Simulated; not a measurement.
# Run report: Al2O3, field-gradient calculation

- system: Al2O3 (Pmn2₁, 10 atoms in the cell)
- method: DFT, r2SCAN, plane-wave PAW, default files, scalar-relativistic, no spin polarisation

It belongs to a series of runs on one base structure; here: functional r2SCAN at the relaxed positions. Figures and captions count atoms from 1; the log counts them from 0 in places.

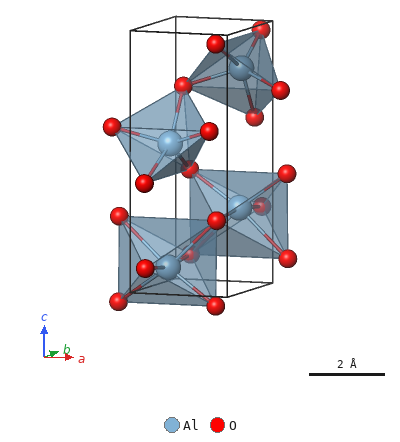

**Figure 1.** The structure (polyhedral view of the cell of the calculation, seen slightly off an axis; polyhedra are completed across the faces of the cell).

### The input
```yaml
crystal:
  lattice:
    - [2.7895, 0.0, 0.0]
    - [0.0, 3.4009, 0.0]
    - [0.0, 0.0, 7.0762]
  atoms:
    - { symbol: Al, position: [0.743173761, 0.8589815833, 0.8232046871] }
    - { symbol: Al, position: [0.7431297371, 0.8144002448, 0.2928108783] }
    - { symbol: Al, position: [0.2431738728, 0.3589852018, 0.5544747868] }
    - { symbol: Al, position: [0.2431293817, 0.3144074248, 0.0848504159] }
    - { symbol: O, position: [0.2431348652, 0.792450635, 0.4322075959] }
    - { symbol: O, position: [0.2430905488, 0.8114149403, 0.1068690669] }
    - { symbol: O, position: [0.7431743523, 0.1510764189, 0.6198955921] }
    - { symbol: O, position: [0.2431697025, 0.6510957636, 0.7577627617] }
    - { symbol: O, position: [0.7431316019, 0.2924769083, 0.945446643] }
    - { symbol: O, position: [-0.2569078233, 0.311410879, 0.2707775723] }
kpoints:
  mp_grid: { grid: [11, 9, 5] }
scf:
  occupations: { method: fermi_dirac, width: 0.02 }
hamiltonian:
  xc: r2scan
  pseudopotentials: { kind: paw }
output:
  forces: true
  stress: true
  populations: true
  efg:
    quadrupole_moments_barn: { Al: 0.1466, O: -0.02558 }
    contact_densities: true
  write_density: true
  write_potential: true
  elf: true
  volumetric_format: npy
```

Launched with:
```bash
dft run input.yaml --threads 4 --pin off --max-ram 8192MiB --backend cpu --events-out ev --progress --plain --runs-dir out
```

### Output
```
Warning: at least one further symmetry operation maps every atom of the structure, as the run holds it, onto an atom to within 2.71e-5 (fractional), and is not used: no operation is sought that the atoms, as the run holds them, miss by more than 2.00e-5, twice crystal.symmetry.tolerance (1.0e-5). The run uses 1 unitary operations. The run imposes no operation that its atoms and lattice do not hold. Figures that only the operations left out would make equal are not made equal, and some can differ by far more than the structure misses those operations by: interpolated phonon frequencies and what the tetrahedron methods give by atom among them (crystal.symmetry.tolerance lists what is known). If the more symmetric structure is meant (of a frozen-density pass: in the run whose state it reads), write the positions to more decimals or symmetrise them. If the atoms are displaced on purpose, the operation is rightly left out
Engine: dft, aarch64-unknown-linux-gnu
Pseudopotentials: kind: paw
Pseudopotential: Al, paw, valence charge 3, recommended cutoff 500 eV (meta_gga), Al.paw
Pseudopotential: O, paw, valence charge 6, recommended cutoff 500 eV (meta_gga), O.paw
Functional definition: r2SCAN
  parameter k0 = 0.174
  parameter k1 = 0.065
  parameter a1 = 4.9479
  exchange = r2scan_x(k0 = k0, k1 = k1, a1 = a1)
  correlation = r2scan_c
Crystal: 10 atoms, lattice volume = 67.131 Å³
Basis set: ecut = 500 eV, 1695 PW (Γ), exchange–correlation on 96×100×216 points (64 copies of the dense FFT grid, shifted against one another)
Bands: 34, of which v1, the nominal top of the filled ones, is band 24 counted from 1 (23 counted from 0)
Symmetry: 1 space group operations
Space group: P1 (ITA 1), of the structure as read, at distance tolerance 4.1e-5 Å
k-points: 248 of 495 (time reversal used)
Non-local potential: Al, projectors of the file, l = 0: 2, l = 1: 2, l = 2: 1
Non-local potential: O, projectors of the file, l = 0: 2, l = 1: 2, l = 2: 1
PAW form: soft (Blöchl's): semilocal exchange-correlation on the pseudo side does not see the compensation charge
PAW frozen core: Al, regenerated for the run's functional (the file was generated under x = pbe(κ = 0.804, μ = 0.2195149727645171), c = pbe(β = 0.06672455060314922))
PAW frozen core: O, regenerated for the run's functional (the file was generated under x = pbe(κ = 0.804, μ = 0.2195149727645171), c = pbe(β = 0.06672455060314922))
PAW one-centre angular grid: Al, 302 points (default); XC on 160 Gauss nodes
PAW one-centre angular grid: O, 302 points (default); XC on 160 Gauss nodes
Initial density: superposition of atomic densities (neutral atoms: chi_scale 0, normalization atom), corrected by the library's trained network
Initial wavefunctions: pseudopotential atomic-orbital guess
Functional: x = r2scan, c = r2scan; τ floored in thin density (d = 2e-4 eV/Å³)
SCF iter   1: F=—  HF=-5581.338937 eV  |F-HF|=—  |Δ(HF+E_count)|=         —  Δρ=9.60e-3  dr2=8.73e-2  dr2_τ=1.22e0  ethr=1.77e-3  ⟨swp⟩=8.9  Hψ=50802  notcnv=0  defer=31
preconditioner: auto → Resta (q_TF=auto, 2.580 Å⁻¹)  ε∞=3.3  [insulator: Δε(μ)=6.769 eV  Ē_g=20.797 eV  σ=0.020 eV  W_gap=1.00  n_scr=20 (ndim 8)  ℏωp=31.4 eV  f_vac=0.000  D(μ)=0.00/eV (n_scr^D=0)  ε∞_Penn≈3.3]
SCF iter   2: F=—  HF=-5582.011686 eV  |F-HF|=—  |Δ(HF+E_count)|=   6.73e-1  Δρ=7.12e-3  dr2=3.63e-2  dr2_τ=1.57e-3  ethr=1.82e-4  ⟨swp⟩=3.1  Hψ=18632  notcnv=0  defer=1381
SCF iter   3: F=—  HF=-5582.005749 eV  |F-HF|=—  |Δ(HF+E_count)|=   5.94e-3  Δρ=4.48e-3  dr2=8.56e-3  dr2_τ=1.68e-3  ethr=7.57e-5  ⟨swp⟩=3.1  Hψ=15089  notcnv=0  defer=1381
SCF iter   4: F=—  HF=-5582.003208 eV  |F-HF|=—  |Δ(HF+E_count)|=   2.54e-3  Δρ=8.74e-4  dr2=3.30e-4  dr2_τ=3.96e-5  ethr=1.78e-5  ⟨swp⟩=2.0  Hψ=13864  notcnv=0  defer=1381
SCF iter   5: F=—  HF=-5582.003201 eV  |F-HF|=—  |Δ(HF+E_count)|=   7.79e-6  Δρ=2.61e-4  dr2=4.54e-5  dr2_τ=2.54e-6  ethr=6.88e-7  ⟨swp⟩=2.0  Hψ=12617  notcnv=0  defer=1381
SCF iter   6: F=—  HF=-5582.003196 eV  |F-HF|=—  |Δ(HF+E_count)|=   5.08e-6  Δρ=1.06e-4  dr2=4.77e-6  dr2_τ=7.24e-7  ethr=9.47e-8  ⟨swp⟩=2.0  Hψ=13322  notcnv=0  defer=1381
SCF iter   7: F=—  HF=-5582.003195 eV  |F-HF|=—  |Δ(HF+E_count)|=   4.22e-7  Δρ=1.66e-5  dr2=1.12e-7  dr2_τ=1.36e-8  ethr=9.94e-9  ⟨swp⟩=2.0  Hψ=12130  notcnv=0  defer=1381
SCF iter   8: F=-5582.003195 eV  HF=-5582.003195 eV  |F-HF|=7.07e-9  |Δ(HF+E_count)|=   1.84e-8  Δρ=5.22e-6  dr2=1.14e-8  dr2_τ=1.86e-9  ethr=2.08e-10  ⟨swp⟩=17.2  Hψ=67224  notcnv=0
SCF 1 converged in 8 iterations: F = -5582.003195 eV  dr2 = 1.14e-8
  greatest PAW one-centre occupation: 0.887 electrons in one spin orbital (limit 2), on the O atom at site 7 (counted from 0), in its partial waves of l = 0
```

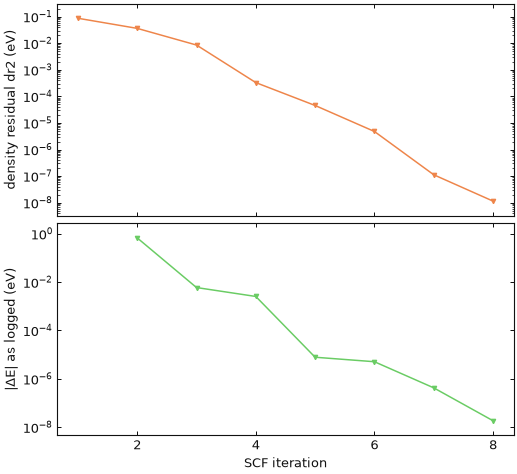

**Figure 2.** Convergence of the self-consistent field: density residual dr2 and size of the energy change against the SCF iteration. The residual falls at every step.

```
SCF converged after 8 iterations
Free energy (F): -5582.003195 eV
Harris-Foulkes:  -5582.003195 eV  (|F-HF|=7.07e-9)
Internal energy: -5582.003195 eV  (E = F + TS)
E sigma→0 (E₀):  -5582.003195 eV
Fermi energy:    15.960555 eV
--- Per-component energies (eV) ---
  E_band       = 174.893411
  E_kinetic    = 1254.129942
  E_local      = -1755.754675  (includes V_loc(G=0)·N_el)
  E_nonlocal   = 333.340879
  E_hartree    = 674.247794
  E_xc         = -616.206331
  E_vxc        = -797.839959  (∫ρ·V_xc dr)
  E_paw        = -2868.777746  (= ΣΔE_a)
  E_vpaw       = -254.498801  (= ΣTr[D̂ρ^β])
  E_aug_tail   = 0.006731  (compensation charges beyond the density's cutoff)
  E_vtau       = 47.014771  (kinetic-family band-sum trace: ∫τ·v_τ [+ j·A + Jᵃ·Aᵃ] dr)
  E_ewald      = -2602.557711
  E_core_change = -0.432078  (= ΣΔE_core)
  E_smearing   = -0.000000  (= −TS)
  E_closure    = 0.000000  (closes the sum)
  Σ components = -5582.003195   (vs F -5582.003195, Δ=0.00e0)
--- Forces (eV/Å), atoms counted from 1 ---
  atom   1  Al    -0.00045476    -0.01253239    -0.27744411
  atom   2  Al     0.00020447    -0.01159169     0.06581912
  atom   3  Al     0.00011395    -0.01214220     0.27649399
  atom   4  Al     0.00001166    -0.01235596    -0.06578535
  atom   5  O     -0.00025147    -0.15395674    -0.17656883
  atom   6  O      0.00047833    -0.01413602     0.16974032
  atom   7  O     -0.00063952     0.19278595    -0.00826842
  atom   8  O      0.00010857     0.19283937     0.00850538
  atom   9  O     -0.00006063    -0.15411358     0.17672578
  atom  10  O      0.00045227    -0.01489125    -0.16925431
  max |Σ_I F_I| component: 9.45e-5 eV/Å
--- Stress (GPa, compression-positive) ---
      110.740216      -0.005673      -0.001174
       -0.005673     100.766029       0.003693
       -0.001174       0.003693     112.010146
  P = ⅓ Tr σ = 107.8388 GPa (1078.388 kbar)
--- PAW observables at the nuclei: V_zz in 10²¹ V/m², potentials from the cell's mean, atoms counted from 1 ---
  atom   1  Al V_zz =    +5.109862   η = 0.4806   by run symmetry: allowed   C_q = +18.1133 MHz
            electrostatic potential = -1237.495594 V   contact ρ = 10063.329832 e/Å³
  atom   2  Al V_zz =    +2.602056   η = 0.0319   by run symmetry: allowed   C_q = +9.2237 MHz
            electrostatic potential = -1236.380160 V   contact ρ = 10062.025707 e/Å³
  atom   3  Al V_zz =    +5.109208   η = 0.4809   by run symmetry: allowed   C_q = +18.1110 MHz
            electrostatic potential = -1237.496234 V   contact ρ = 10063.330583 e/Å³
  atom   4  Al V_zz =    +2.601477   η = 0.0317   by run symmetry: allowed   C_q = +9.2216 MHz
            electrostatic potential = -1236.380234 V   contact ρ = 10062.025604 e/Å³
  atom   5  O  V_zz =    -5.895155   η = 0.3301   by run symmetry: allowed   C_q = +3.6463 MHz
            electrostatic potential = -630.355742 V   contact ρ = 2148.936609 e/Å³
  atom   6  O  V_zz =    -2.678420   η = 0.3618   by run symmetry: allowed   C_q = +1.6567 MHz
            electrostatic potential = -629.043278 V   contact ρ = 2148.815536 e/Å³
  atom   7  O  V_zz =    -6.245216   η = 0.7047   by run symmetry: allowed   C_q = +3.8628 MHz
            electrostatic potential = -631.647430 V   contact ρ = 2148.642954 e/Å³
  atom   8  O  V_zz =    -6.246238   η = 0.7046   by run symmetry: allowed   C_q = +3.8634 MHz
            electrostatic potential = -631.647470 V   contact ρ = 2148.642506 e/Å³
  atom   9  O  V_zz =    -5.895516   η = 0.3301   by run symmetry: allowed   C_q = +3.6465 MHz
            electrostatic potential = -630.355625 V   contact ρ = 2148.936655 e/Å³
  atom  10  O  V_zz =    -2.679809   η = 0.3612   by run symmetry: allowed   C_q = +1.6575 MHz
            electrostatic potential = -629.043490 V   contact ρ = 2148.815344 e/Å³
--- Band table (eV; the first three rows and the last of 248) ---
  k-point 0: bands = ["-11.6917", "-9.2900", "-9.1510", "-7.6612", "-6.6766", "-5.7786", "3.0647", "5.1720", "5.2256", "5.5120", "6.1078", "6.1133", "7.5817", "7.6437", "7.6919", "7.7230", "8.7416", "9.1212", "9.4954", "9.6463", "9.7754", "10.3657", "12.1766", "12.5964", "19.3187", "19.5833", "21.2023", "22.4256", "22.8169", "24.3098", "26.5997", "26.6069", "27.2464", "27.6331"]
  k-point 1: bands = ["-11.6643", "-9.7092", "-8.6523", "-7.6606", "-6.7957", "-5.7743", "3.0556", "4.8447", "5.2097", "5.8189", "6.1354", "6.4888", "6.9482", "7.3048", "8.0942", "8.3693", "8.5098", "9.3138", "9.3346", "9.4414", "9.8651", "10.3659", "12.1513", "12.3949", "19.4753", "19.6650", "21.1126", "21.7487", "23.6668", "24.4738", "26.3891", "26.8907", "27.1905", "27.3965"]
  k-point 2: bands = ["-11.6153", "-10.0002", "-8.1702", "-7.6624", "-7.0506", "-5.7693", "3.0393", "4.6446", "5.2353", "5.7630", "6.1880", "6.8094", "7.0765", "7.4393", "7.8610", "8.5287", "8.6108", "8.9738", "9.0182", "9.8997", "9.9447", "10.3662", "11.8275", "12.2523", "19.6930", "19.9232", "20.9475", "21.1506", "24.5795", "24.9921", "25.9813", "26.4135", "27.2030", "27.5936"]
  k-point 247: bands = ["-9.6096", "-9.0328", "-8.0266", "-7.7463", "-6.8218", "-6.6217", "3.6706", "3.8246", "4.1823", "4.5908", "5.3751", "5.7271", "6.0709", "6.5389", "7.2903", "7.4248", "7.9776", "8.1816", "9.0894", "9.3830", "10.0221", "10.3978", "11.2160", "11.4253", "20.6171", "20.8982", "21.5365", "21.8731", "24.2770", "24.4318", "25.0721", "25.5009", "26.7346", "27.4541"]
--- Löwdin populations: 10 sites ---
  site symbol       q [e]
     0     Al      1.5219
     1     Al      1.5845
     2     Al      1.5219
     3     Al      1.5845
     4      O      6.8781
     5      O      6.8600
     6      O      6.9221
     7      O      6.9221
     8      O      6.8781
     9      O      6.8600
  spilling = 0.009725 (of n_electrons = 48.000000)
```

### File populations.tsv
```
# site	symbol	l	j	q
# orbitals = lowdin
# n_electrons = 48.000000
# spilling = 0.009725
0	Al	0_3S	-	0.392277
0	Al	1_3P	-	1.129666
1	Al	0_3S	-	0.383797
1	Al	1_3P	-	1.200707
2	Al	0_3S	-	0.392284
2	Al	1_3P	-	1.129650
3	Al	0_3S	-	0.383795
3	Al	1_3P	-	1.200715
4	O	0_2S	-	1.583022
4	O	1_2P	-	5.295052
5	O	0_2S	-	1.583123
5	O	1_2P	-	5.276862
6	O	0_2S	-	1.576628
6	O	1_2P	-	5.345451
7	O	0_2S	-	1.576617
7	O	1_2P	-	5.345476
8	O	0_2S	-	1.583023
8	O	1_2P	-	5.295045
9	O	0_2S	-	1.583118
9	O	1_2P	-	5.276874
```

### File v_z.tsv
```
# z_ang	v_es[eV]	v_tot[eV]
# format = dft-planar-average/11
# xc	r2scan
# density_cutoff_ev	2000
# datasets	Al=:simpson_from_first_knot:soft:shift=0	O=:simpson_from_first_knot:soft:shift=0
# lattice	2.789500000	0.000000000	0.000000000
# lattice	0.000000000	3.400900000	0.000000000
# lattice	0.000000000	0.000000000	7.076200000
# sites	10
# site	13	2.073083206	2.921310467	5.825161007
# site	13	2.072960402	2.769693793	2.071988337
# site	13	0.678333518	1.220872773	3.923574486
# site	13	0.678209410	1.069268211	0.600418513
# site	8	0.678224706	2.695045365	3.058387390
# site	8	0.678101086	2.759541070	0.756226891
# site	8	2.073084856	0.513795793	4.386505189
# site	8	0.678321885	2.214311582	5.362080854
# site	8	2.072965604	0.994684717	6.690169535
# site	8	-0.716644373	1.059077258	1.916076257
0.000000	5.797221e0	-7.269334e0
0.131041	5.968521e0	-7.260571e0
0.262081	5.584524e0	-7.913189e0
0.393122	4.554679e0	-9.163287e0
0.524163	3.210035e0	-1.057928e1
0.655204	2.194586e0	-1.155004e1
0.786244	1.675835e0	-1.203514e1
0.917285	1.782450e0	-1.183941e1
1.048326	2.393255e0	-1.110498e1
1.179367	3.278262e0	-1.019393e1
1.310407	3.739849e0	-9.734590e0
1.441448	3.538629e0	-9.935018e0
1.572489	2.743762e0	-1.073405e1
1.703530	1.964819e0	-1.160083e1
1.834570	1.649247e0	-1.204036e1
1.965611	1.918608e0	-1.180911e1
2.096652	2.760702e0	-1.101792e1
2.227693	4.015770e0	-9.747976e0
2.358733	5.262424e0	-8.338681e0
2.489774	5.884578e0	-7.438418e0
2.620815	5.929068e0	-7.199502e0
2.751856	5.520654e0	-7.400018e0
2.882896	5.161793e0	-7.510537e0
3.013937	4.891821e0	-7.728426e0
3.144978	4.715023e0	-7.793884e0
3.276019	4.915324e0	-7.498675e0
3.407059	5.673441e0	-6.680024e0
3.538100	6.899875e0	-5.461763e0
3.669141	8.215162e0	-4.231102e0
3.800181	8.253334e0	-4.263150e0
3.931222	7.150516e0	-5.460223e0
4.062263	6.050820e0	-6.807730e0
4.193304	5.137594e0	-7.939758e0
4.324344	4.763678e0	-8.274551e0
4.455385	5.171764e0	-7.929032e0
4.586426	6.435771e0	-6.936726e0
4.717467	7.715620e0	-5.933801e0
4.848507	8.162739e0	-5.570290e0
4.979548	7.989166e0	-5.715072e0
5.110589	7.012975e0	-6.484183e0
5.241630	5.586799e0	-7.603387e0
5.372670	4.819843e0	-8.213146e0
5.503711	4.907591e0	-8.170648e0
5.634752	5.655246e0	-7.319541e0
5.765793	6.698859e0	-5.987089e0
5.896833	7.870085e0	-4.675335e0
6.027874	8.439033e0	-4.036402e0
6.158915	7.470854e0	-4.923918e0
6.289956	6.101100e0	-6.240256e0
6.420996	5.149622e0	-7.241771e0
6.552037	4.729460e0	-7.731054e0
6.683078	4.796112e0	-7.794149e0
6.814119	5.054000e0	-7.585021e0
6.945159	5.355007e0	-7.450531e0
```

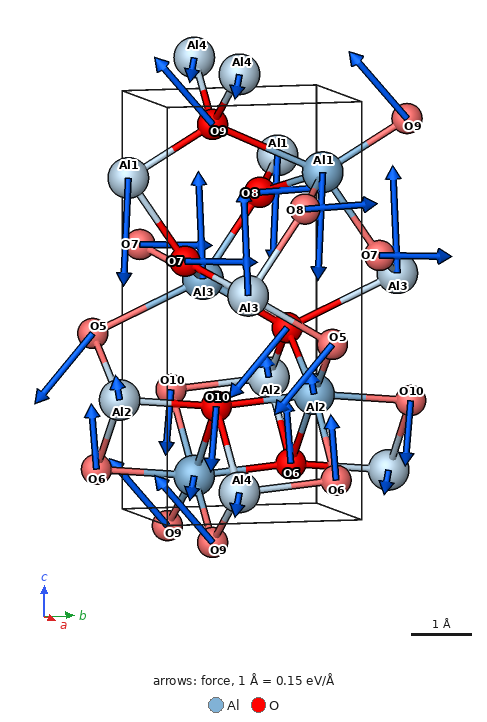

**Figure 3.** Forces on the atoms as blue arrows (ball-and-stick view of the cell of the calculation, seen slightly off an axis; neighbours outside the cell are drawn fainter; atoms are numbered from 1 in the order of the input). The largest act on Al1, Al3 (0.28 eV/Å); O5, O9 (0.23 eV/Å); O7, O8 (0.19 eV/Å); O6, O10 (0.17 eV/Å). The geometry is not a stationary point of this energy.

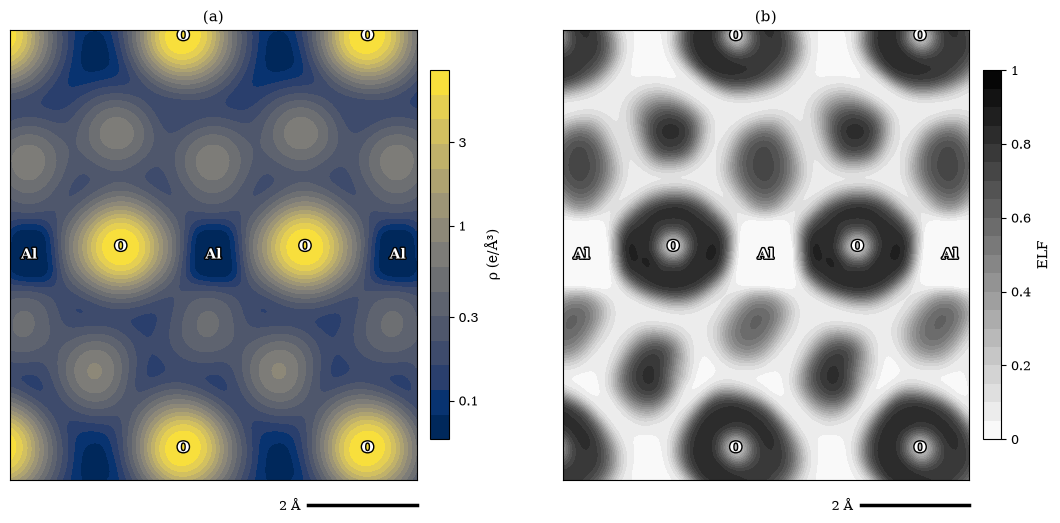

**Figure 4.** (a) valence electron density; (b) electron localisation function on the (110) plane of the conventional cell. The section cuts through Al and O sites. Al–O (1.72 Å): the density is about 0.83 e/Å³ at the midpoint; the ELF is about 0.80 at the midpoint. Away from the nuclei the density in this plane falls to 0.06 e/Å³ at its lowest. The fields are those of the smooth PAW valence density.

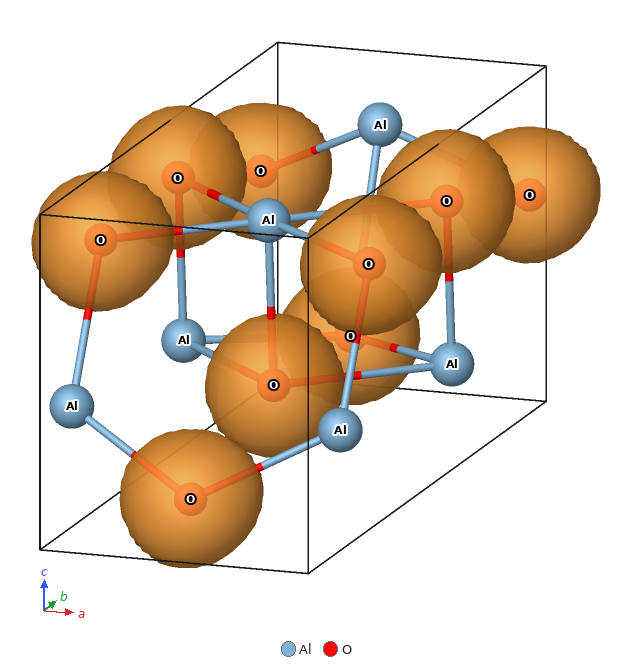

**Figure 5.** Isosurface of the valence charge density (pseudo) at 1.5 e/Å³ (orange), seen slightly off an axis. Sticks mark near contacts. The outline is the cell set on symmetry axes. At this value the density breaks into separate islands; it holds about 55 % of the electrons treated as valence. It is pinched off along the Al–O (1.63 Å), Al–O (1.70 Å) and Al–O (1.75 Å) contacts. On the grid the lowest density along these lines, outside the cores, is 0.79 e/Å³ (Al–O, 1.63 Å), 0.68 e/Å³ (Al–O, 1.70 Å) and 0.6 e/Å³ (Al–O, 1.75 Å).

### Results in brief

| quantity | value |
| --- | --- |
| outcome | converged |
| space group (tolerance 0.01 Å) | Pmn2₁ (31) |
| electrons treated | 48 |
| free energy | −5582.0032 eV |
| Fermi energy | 15.961 eV |
| gap on the k-point mesh | 6.72 eV |
| pressure | 107.84 GPa |
| field gradient V_zz (10²¹ V/m²) | Al 5.11, Al 2.60, Al 5.11, Al 2.60, O −5.90, O −2.68, O −6.25, O −6.25 (the first 8 of 10 sites) |
| largest force (length of the vector) | 0.278 eV/Å |
| hardware | 4 threads of Arm Neoverse V2, 24 GiB of memory available, shared host |
| wall time | 41 s (CPU time 2.7 min) |
| peak memory | 0.85 GiB |

### Remarks

The source structure is a doubtful database entry. The cell is under a pressure of 108 GPa at this level, so it is not at its equilibrium volume.
